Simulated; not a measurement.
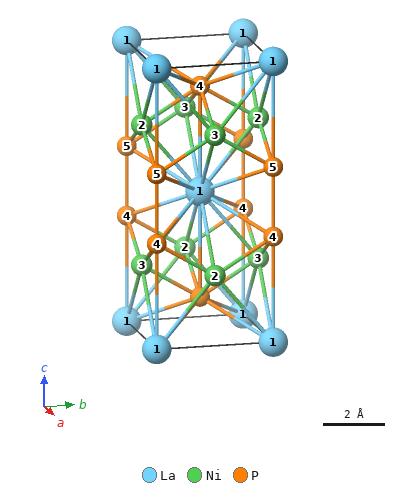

Figure 1. The structure as given in the input (ball-and-stick view of the cell 2 times as large as that of the calculation, set on its symmetry axes, seen slightly off an axis; atoms are numbered from 1 in the order of the input). An atom can appear more than once, as a periodic image.

Run report: LaNi2P2, single-point calculation

LaNi2P2 (I4/mmm, 5 atoms in the cell), computed with DFT PBE, scalar-relativistic, plane waves, PAW, spin-polarised.

The structure derives from an entry of the Crystallography Open Database. Figures and captions count atoms from 1; the log counts them from 0 in places.

**Input file**
```yaml
crystal:
  lattice:
    - [4.007, 0.0, 0.0]
    - [0.0, 4.007, 0.0]
    - [-2.0035, -2.0035, 4.816]
  atoms:
    - { symbol: La, position: [0.0, 0.0, 0.0] }
    - { symbol: Ni, position: [0.25, 0.75, 0.5], spin: 2.0 }
    - { symbol: Ni, position: [0.75, 0.25, 0.5], spin: 2.0 }
    - { symbol: P, position: [0.376, 0.376, 0.752] }
    - { symbol: P, position: [0.624, 0.624, 0.248] }
magnetization:
  spin_polarized: true
basis:
  ecutwfc: 420
  fft_grid_basis: typed
kpoints:
  mp_grid: { grid: [10, 10, 10] }
hamiltonian:
  xc: pbe
  pseudopotentials: { kind: paw }
scf:
  occupations: { method: gaussian, width: 0.05 }
output:
  forces: true
  stress: true
  eigenvalues: true
  bader: true
  write_density: true
  volumetric_format: npy
  populations: true
  elf: true
```

Run on 2 threads of Arm Neoverse N1, 98 GiB of memory available, shared host.

Command:
```bash
dft run input.yaml --threads 2 --pin off --max-ram 4096MiB --backend cpu --events-out ev --progress --plain --runs-dir out
```

**Output**
```
La: projections on atomic orbitals take those of the free atom [Kr 4d10] 4f0 5s2 5p6 5d1 6s2, of charge +0.00 (hamiltonian.pseudopotentials.projection_atoms); the dataset's partial waves leave at most 1.9e-5 of an orbital's norm unspanned inside its sphere
Engine: dft, aarch64-unknown-linux-gnu
Pseudopotentials: kind: paw
Pseudopotential: La, paw, valence charge 11, recommended cutoff 420 eV (normal), La.paw
Pseudopotential: Ni, paw, valence charge 18, recommended cutoff 420 eV (normal), Ni.paw
Pseudopotential: P, paw, valence charge 5, recommended cutoff 420 eV (normal), P.paw
Functional definition: PBE
  parameter kappa = 0.804
  parameter beta = 0.06672455060314922
  exchange = pbe_x(kappa = kappa, mu = beta*pi^2/3)
  correlation = pbe_c(beta = beta)
Crystal: 5 atoms, lattice volume = 77.326 Å³
Basis set: ecut = 420 eV, 1493 PW (Γ), exchange–correlation on 54×54×80 points (8 copies of the dense FFT grid, shifted against one another)
Bands: 37, of which v1, the nominal top of the filled ones, is band 29 counted from 1 (28 counted from 0)
Symmetry: 16 space group operations
Space group: I4/mmm (ITA 139), of the structure as read, at distance tolerance 4.3e-5 Å
Magnetic group: BNS 139.531 (UNI 1191), of the structure as read, at distance tolerance 4.3e-5 Å
k-points: 102 of 1000
Non-local potential: La, projectors of the file, l = 0: 3, l = 1: 2, l = 2: 2, l = 3: 3
Non-local potential: Ni, projectors of the file, l = 0: 3, l = 1: 2, l = 2: 3, l = 3: 1
Non-local potential: P, projectors of the file, l = 0: 2, l = 1: 2, l = 2: 2
PAW form: soft (Blöchl's): semilocal exchange-correlation on the pseudo side does not see the compensation charge
PAW one-centre angular grid: La, 590 points (default); XC on 64 Gauss nodes
PAW one-centre angular grid: Ni, 590 points (default); XC on 64 Gauss nodes
PAW one-centre angular grid: P, 110 points (default); XC on 64 Gauss nodes
Initial density: superposition of atomic densities (chi_scale 0.1, normalization cell, long waves kept (reshape's long-wave potential 0.00 eV rms))
Starting moments: Σ|m| = 4 μB on 2 of 5 sites
Initial wavefunctions: pseudopotential atomic-orbital guess
Functional: x = pbe(κ = 0.804, μ = 0.2195149727645171), c = pbe(β = 0.06672455060314922)
SCF iter   1: F=—  HF=-19448.809330 eV  |F-HF|=—  |Δ(HF+E_count)|=         —  Δρ=1.54e-1 (↑1.54e-1 ↓4.13e-2)  dr2=2.70e1  dr2_m=2.99e0  M=1.763 μB ∫|m|=2.452 μB  β_m=0.30  ethr=3.10e-3  ⟨swp⟩=6.1  Hψ=28823  notcnv=0
Mixer restart at iter 1: flushing history
preconditioner: auto → Kerker (q_TF=auto, 2.593 Å⁻¹)  [metal: Δε(μ)=0.004 eV  Ē_g=7.172 eV  σ=0.050 eV  W_gap=0.04  n_scr=30 (ndim 8)  ℏωp=26.4 eV  f_vac=0.000  D(μ)=3.49/eV (n_scr^D=32)]
spin=Collinear: Kerker preconditioning applied to the charge; magnetization (m = ρ↑ − ρ↓) channel mixes plain (no charge-response kernel on spin).
SCF iter   2: F=—  HF=-19442.186933 eV  |F-HF|=—  |Δ(HF+E_count)|=    6.62e0  Δρ=1.27e-1 (↑7.06e-2 ↓1.27e-1)  dr2=1.76e0  dr2_m=6.70e0  M=0.571 μB ∫|m|=1.026 μB  β_m=0.33  ethr=3.10e-3  ⟨swp⟩=4.0  Hψ=19197  notcnv=0  defer=647
SCF iter   3: F=—  HF=-19443.784560 eV  |F-HF|=—  |Δ(HF+E_count)|=    1.60e0  Δρ=7.98e-2 (↑7.03e-2 ↓7.98e-2)  dr2=3.61e-1  dr2_m=3.93e0  M=0.440 μB ∫|m|=0.834 μB  β_m=0.08  ethr=3.08e-3  ⟨swp⟩=2.2  Hψ=13486  notcnv=0  defer=694
SCF iter   4: F=—  HF=-19444.288194 eV  |F-HF|=—  |Δ(HF+E_count)|=   5.04e-1  Δρ=7.10e-2 (↑6.09e-2 ↓7.10e-2)  dr2=2.72e-1  dr2_m=3.04e0  M=0.346 μB ∫|m|=0.685 μB  β_m=0.25  ethr=6.34e-4  ⟨swp⟩=2.7  Hψ=9599  notcnv=0  defer=695
SCF iter   5: F=—  HF=-19445.708778 eV  |F-HF|=—  |Δ(HF+E_count)|=    1.42e0  Δρ=3.22e-2 (↑3.22e-2 ↓2.80e-2)  dr2=1.06e-1  dr2_m=6.33e-1  M=0.079 μB ∫|m|=0.257 μB  β_m=0.49  ethr=4.78e-4  ⟨swp⟩=4.8  Hψ=15416  notcnv=0  defer=704
SCF iter   6: F=—  HF=-19445.841332 eV  |F-HF|=—  |Δ(HF+E_count)|=   1.33e-1  Δρ=1.54e-2 (↑3.52e-3 ↓1.54e-2)  dr2=9.05e-2  dr2_m=5.17e-2  M=-0.032 μB ∫|m|=0.066 μB  β_m=0.75  ethr=1.87e-4  ⟨swp⟩=3.3  Hψ=15656  notcnv=0  defer=570
SCF iter   7: F=—  HF=-19445.884583 eV  |F-HF|=—  |Δ(HF+E_count)|=   4.33e-2  Δρ=1.71e-3 (↑1.71e-3 ↓1.05e-3)  dr2=4.69e-3  dr2_m=5.31e-4  M=-0.004 μB ∫|m|=0.008 μB  β_m=0.79  ethr=1.59e-4  ⟨swp⟩=3.5  Hψ=12456  notcnv=0  defer=570
SCF iter   8: F=—  HF=-19445.883113 eV  |F-HF|=—  |Δ(HF+E_count)|=   1.47e-3  Δρ=2.85e-3 (↑4.49e-4 ↓2.85e-3)  dr2=7.23e-3  dr2_m=1.21e-3  M=0.005 μB ∫|m|=0.012 μB  β_m=0.79  ethr=8.23e-6  ⟨swp⟩=2.4  Hψ=13810  notcnv=0  defer=594
SCF iter   9: F=—  HF=-19445.883593 eV  |F-HF|=—  |Δ(HF+E_count)|=   4.80e-4  Δρ=1.36e-3 (↑7.65e-4 ↓1.36e-3)  dr2=5.71e-4  dr2_m=7.53e-4  M=0.004 μB ∫|m|=0.009 μB  β_m=0.89  ethr=8.23e-6  ⟨swp⟩=2.0  Hψ=9824  notcnv=0  defer=594
SCF iter  10: F=—  HF=-19445.883561 eV  |F-HF|=—  |Δ(HF+E_count)|=   3.20e-5  Δρ=2.36e-4 (↑1.61e-4 ↓2.36e-4)  dr2=1.17e-5  dr2_m=2.62e-5  M=0.001 μB ∫|m|=0.002 μB  β_m=0.95  ethr=1.00e-6  ⟨swp⟩=2.0  Hψ=13179  notcnv=0  defer=596
SCF iter  11: F=—  HF=-19445.883565 eV  |F-HF|=—  |Δ(HF+E_count)|=   4.67e-6  Δρ=1.52e-4 (↑8.09e-5 ↓1.52e-4)  dr2=2.99e-5  dr2_m=1.05e-6  M=0.000 μB ∫|m|=0.000 μB  β_m=0.83  ethr=2.06e-8  ⟨swp⟩=2.0  Hψ=13104  notcnv=0  defer=596
SCF iter  12: F=—  HF=-19445.883562 eV  |F-HF|=—  |Δ(HF+E_count)|=   3.24e-6  Δρ=2.52e-5 (↑2.52e-5 ↓1.56e-5)  dr2=1.02e-6  dr2_m=2.15e-8  M=0.000 μB ∫|m|=0.000 μB  β_m=0.79  ethr=2.06e-8  ⟨swp⟩=2.0  Hψ=10377  notcnv=0  defer=596
SCF iter  13: F=—  HF=-19445.883562 eV  |F-HF|=—  |Δ(HF+E_count)|=   1.46e-8  Δρ=2.27e-6 (↑2.27e-6 ↓1.85e-6)  dr2=9.35e-9  dr2_m=4.17e-10  M=0.000 μB ∫|m|=0.000 μB  β_m=0.89  ethr=1.79e-9  ⟨swp⟩=2.0  Hψ=9881  notcnv=0  defer=596
SCF iter  14: F=-19445.883562 eV  HF=-19445.883562 eV  |F-HF|=3.65e-9  |Δ(HF+E_count)|=   3.17e-9  Δρ=1.38e-6 (↑1.19e-6 ↓1.38e-6)  dr2=4.69e-9  dr2_m=8.94e-12  M=0.000 μB ∫|m|=0.000 μB  ethr=1.64e-11  ⟨swp⟩=9.3  Hψ=32578  notcnv=0
SCF 1 converged in 14 iterations: F = -19445.883562 eV  dr2 = 4.69e-9
  greatest PAW one-centre occupation: 1.001 electrons in one spin orbital (limit 2), on the Ni atom at site 2 (counted from 0), in its partial waves of l = 1
```

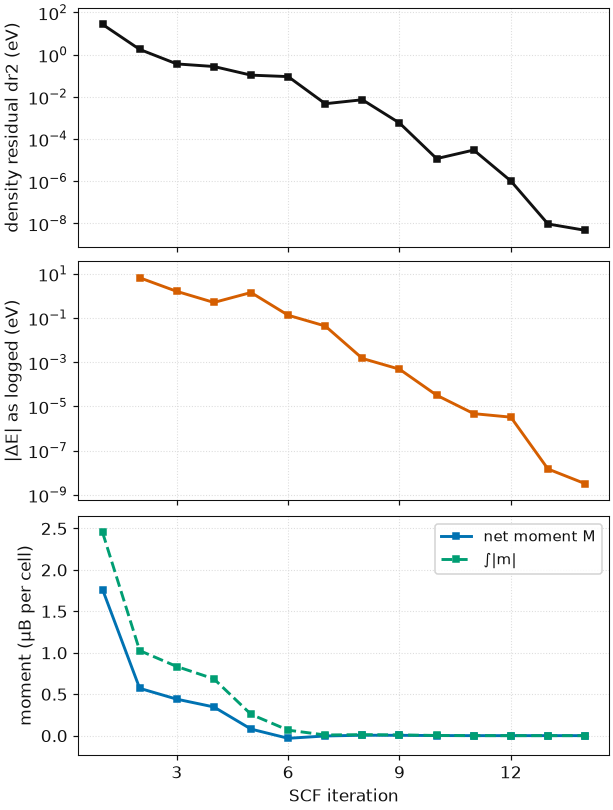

Figure 2. Convergence of the self-consistent field: density residual dr2, size of the energy change and magnetic moment against the SCF iteration. The residual comes down, with one marked jump up, by a factor of about 2.5, at step 11. The net moment goes from 1.8 to 0.0 μB per cell, and ∫|m| falls to zero.

```
WARN: the starting moments were not kept: the SCF closed with an absolute magnetisation of 3.2e-6 μB, where they sum to 4 μB in size (2 sites). That is at most 0.1 of that sum. Measured as dr2_m measures the in/out step, that magnetisation stands 4.1e-12 eV from none, at or under the dr2_threshold of 1.0e-7 eV: it is no larger than a step whose dr2_m would equal this threshold. The system may hold no moment; this SCF shows only that its start led to no more than that. To try another start: raise the starting moments (crystal.atoms[].spin, magnetization.per_species, magnetization.initial_magnetization, or on a non-collinear deck that types none of these the spinor_matrix: blocks that start its atoms; where the total moment is fixed, keep their sum and leave initial_magnetization as it is; typed ones take the place of any that the run laid by itself, positive ones on a crystal's lanthanoids without a Hubbard term where scf.initial_density.shell_occupations: [] is typed) or, if the notice of its spin-set hold's release reads "site moments contracting" or "site moments show no strong build", lengthen the hold (scf.mixing.spin_hold: { on: { confirm: 4 } }). Each may lead to a state that holds a moment. A second SCF, from the converged charge density, with the starting moments and any scf.initial_density.shell_occupations laid on it anew, would have followed, and was not run: the deck does not ask for one (magnetization.retry_lost_moments is false, the default). To let it run, set magnetization.retry_lost_moments: true and run the deck again, where that key's refused combinations let it; where memory then withholds it, that run's warning says so.
SCF converged after 14 iterations
Magnetization: 0.0000 μB (28.5000 up, 28.5000 down)
Absolute magnetization: 0.0000 μB (∫|ρ↑−ρ↓|, with the PAW one-centre terms)
Spin contamination: 0.0000 ħ² per cell (⟨S²⟩ above its minimum at these occupations)
Per-site moments (μB) at R_I (Å): [(-2.0112393120298034e-7, 1.2683646845786762), (6.81128988273158e-7, 0.9662467905728341), (6.811289884110219e-7, 0.9662467905728341), (2.3593167645254407e-7, 0.9662467905728341), (2.359316766385142e-7, 0.9662467905728341)]
Free energy (F): -19445.883562 eV
Harris-Foulkes:  -19445.883562 eV  (|F-HF|=3.65e-9)
Internal energy: -19445.880939 eV  (E = F + TS)
E sigma→0 (E₀):  -19445.882251 eV
Entropy (-TS):   -0.002623 eV (-0.525 meV/atom)
Fermi energy:    14.813021 eV
--- Per-component energies (eV) ---
  E_band       = -616.399422
  E_kinetic    = 908.821313
  E_local      = -9925.620873  (includes V_loc(G=0)·N_el)
  E_nonlocal   = 1440.751858
  E_hartree    = 4298.823695
  E_xc         = -436.132200
  E_vxc        = -493.621437  (∫ρ·V_xc dr)
  E_paw        = -9822.801905  (= ΣΔE_a)
  E_vpaw       = -1144.370402  (= ΣTr[D̂ρ^β])
  E_aug_tail   = 0.001042  (compensation charges beyond the density's cutoff)
  E_ewald      = -5909.723869
  E_smearing   = -0.002623  (= −TS)
  E_closure    = -0.000000  (closes the sum)
  Σ components = -19445.883562   (vs F -19445.883562, Δ=0.00e0)
--- Forces (eV/Å), atoms counted from 1 ---
  atom   1  La    -0.00000000     0.00000000     0.00000000
  atom   2  Ni     0.00000000     0.00000000     0.00000000
  atom   3  Ni     0.00000000     0.00000000     0.00000000
  atom   4  P      0.00000000     0.00000000    -0.68429389
  atom   5  P      0.00000000     0.00000000     0.68429389
  max |Σ_I F_I| component: 3.47e-18 eV/Å
--- Stress (GPa, compression-positive) ---
       -0.509535       0.000000       0.000000
        0.000000      -0.509535       0.000000
        0.000000       0.000000      -0.714467
  P = ⅓ Tr σ = -0.5778 GPa (-5.778 kbar)
--- Band table (eV; the first three rows and the last of 204) ---
  k-point 0 ↑: bands = ["-88.3807", "-88.3771", "-48.8782", "-48.8733", "-48.7697", "-48.7697", "-48.7444", "-48.7444", "-17.2885", "-1.2856", "-1.0249", "-1.0249", "1.6180", "5.1765", "7.6513", "10.8239", "10.8239", "11.2619", "11.2619", "11.8695", "12.1916", "12.8469", "12.9166", "13.2667", "13.2667", "13.3894", "13.7046", "14.0669", "14.8057", "14.8057", "16.6107", "17.4230", "17.5748", "17.6725", "17.6725", "17.7679", "18.0633"]
  k-point 1 ↑: bands = ["-88.3807", "-88.3771", "-48.8782", "-48.8733", "-48.7697", "-48.7697", "-48.7444", "-48.7444", "-17.2882", "-1.3165", "-1.0251", "-1.0251", "1.6918", "5.0038", "7.9044", "10.8162", "10.8162", "11.2397", "11.2397", "11.8737", "12.0833", "12.6402", "12.9573", "13.3031", "13.3031", "13.4501", "13.8870", "14.0668", "14.9054", "14.9054", "16.6220", "17.4252", "17.5474", "17.6704", "17.6704", "17.7494", "18.0417"]
  k-point 2 ↑: bands = ["-88.3807", "-88.3771", "-48.8782", "-48.8733", "-48.7697", "-48.7697", "-48.7444", "-48.7444", "-17.2871", "-1.3924", "-1.0258", "-1.0258", "1.8868", "4.6423", "8.4720", "10.7977", "10.7977", "11.1833", "11.1833", "11.8422", "11.8847", "12.3229", "13.0705", "13.4010", "13.4010", "13.4763", "14.0668", "14.2707", "15.1895", "15.1895", "16.6549", "17.3921", "17.4324", "17.6520", "17.6520", "17.6997", "17.7677"]
  k-point 101 ↓: bands = ["-88.3789", "-88.3789", "-48.8757", "-48.8757", "-48.7724", "-48.7724", "-48.7422", "-48.7422", "-17.2086", "-1.5397", "-1.5259", "-1.1249", "2.4615", "4.8552", "8.7916", "9.0053", "9.8470", "11.2280", "11.2504", "11.8988", "12.4681", "12.4740", "12.7469", "13.1540", "13.1610", "13.2308", "13.3795", "14.2072", "14.2261", "15.2133", "17.0698", "17.2036", "17.4632", "17.4675", "17.5967", "17.6806", "17.8201"]
--- Löwdin populations: 5 sites ---
  site symbol       q [e]    m [muB]
     0     La     11.1834    -0.0000
     1     Ni     17.4856     0.0000
     2     Ni     17.4856     0.0000
     3      P      5.1446     0.0000
     4      P      5.1446     0.0000
  spilling = 0.009755 (of n_electrons = 57.000000)
--- Bader charges: 5 sites ---
  site symbol  charge [e]  shift [e]    m [muB]
     0     La      1.4546     0.0000     0.0000
     1     Ni      0.0024     0.0054     0.0000
     2     Ni      0.0025     0.0054     0.0000
     3      P     -0.7297     0.0054     0.0000
     4      P     -0.7297     0.0054     0.0000
  estimated error of the sums over rays = 7.7e-4 e
```

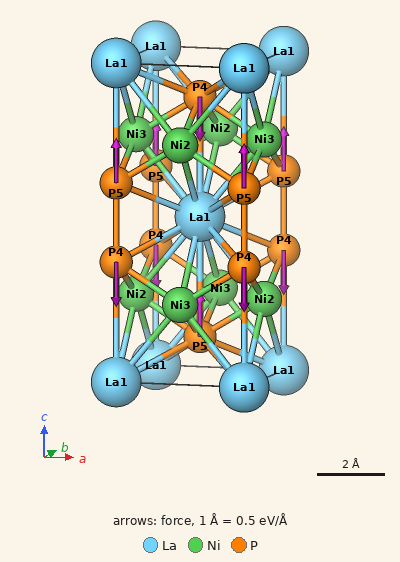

Figure 3. Forces on the atoms as pink arrows (ball-and-stick view of the cell 2 times as large as that of the calculation, set on its symmetry axes, seen slightly off an axis; atoms are numbered from 1 in the order of the input). The largest act on P4, P5 (0.68 eV/Å). The geometry is not a stationary point of this energy.

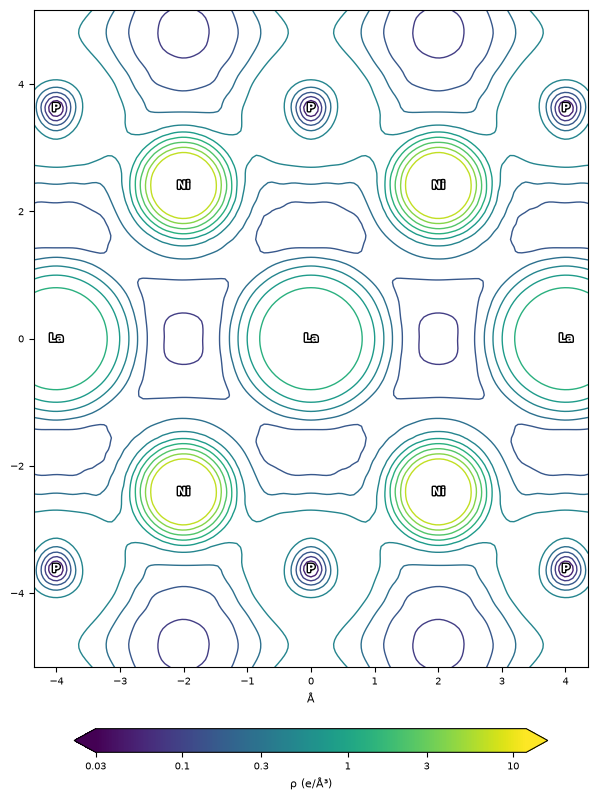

Figure 4. Valence electron density on the (010) plane of the conventional cell. The section cuts through La, Ni and P sites. Ni–P (2.34 Å): ρ at the midpoint is about 0.49 e/Å³. La–Ni (3.13 Å): ρ is about 0.17 e/Å³ halfway. Away from the nuclei the density in this plane falls to 0.08 e/Å³ at its lowest. Core electrons are frozen (PAW), so the fields are smoothed inside the atomic spheres.

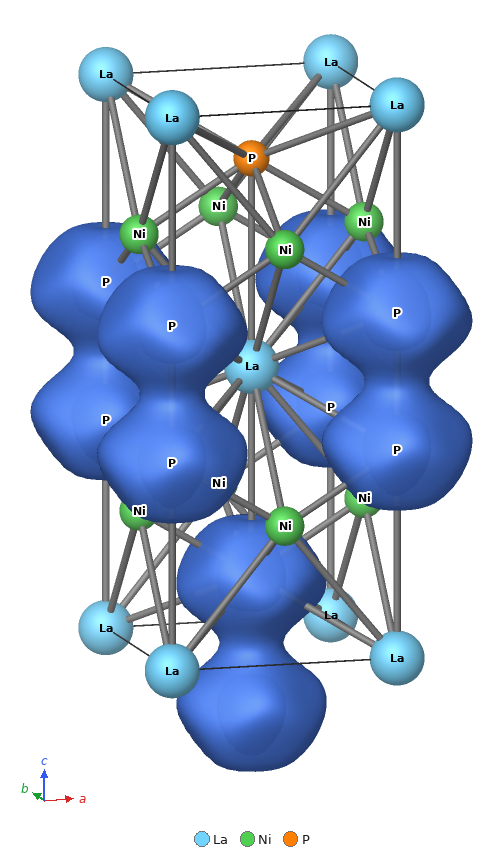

Figure 5. Isosurface of the electron localisation function at 0.6 (blue), seen slightly off an axis. Core shells and regions of very low density are left out. Sticks mark near contacts. The outline is the cell set on symmetry axes. The ELF exceeds this value in two regions between bonded P–P atoms (shared pairs), counted in one cell of 10 atoms. Along the contacts the grid gives the following. Ni–P (2.34 Å): the ELF is about 0.45 at the midpoint.

**Key numbers**

```csv
quantity,value
outcome,converged
space group (tolerance 0.01 Å),I4/mmm (139)
electrons treated,57
free energy,−19445.8836 eV
Fermi energy,14.813 eV
gap on the k-point mesh,none (metallic)
net moment of the cell,0.00 μB
integrated absolute moment,0.00 μB
pressure,−0.58 GPa
largest force (length of the vector),0.684 eV/Å
wall time,92 s (CPU time 3 min)
peak memory,0.69 GiB
```

The program warns: some starting moments were not kept.
